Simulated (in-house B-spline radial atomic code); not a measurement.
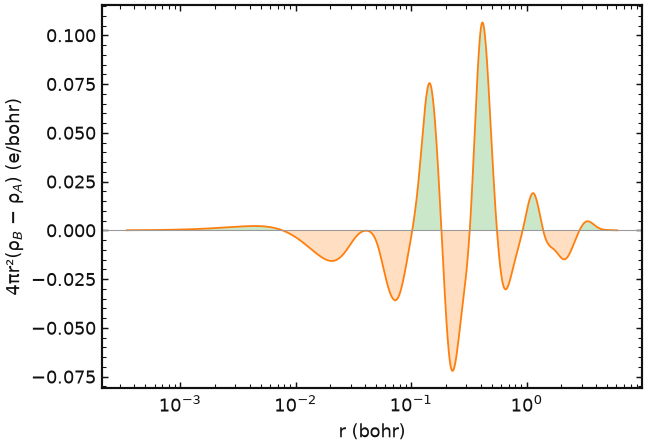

Ce³⁺ (Z = 58, 55 electrons) in [Xe] 4f1 (high spin) was computed by two methods: HSE06; r2SCAN0. Both runs are non-relativistic, spin-polarised and spherical. Computed with an in-house B-spline radial code.

The plot shows the radial density of run B less that of run A; on the logarithmic r axis, areas aren't charges.

A is r2SCAN0 and B is HSE06.

Question: Where does the charge move between the methods?

Answer: B holds 0.027 electrons more than A where the difference is positive (most at r = 0.42 bohr) and as many fewer where it is negative (most at r = 0.23 bohr), out of 55 electrons.

Of two timed runs behind this, the shorter took 0.84 s of wall time and the longer 2 s, on one thread (processor not recorded).
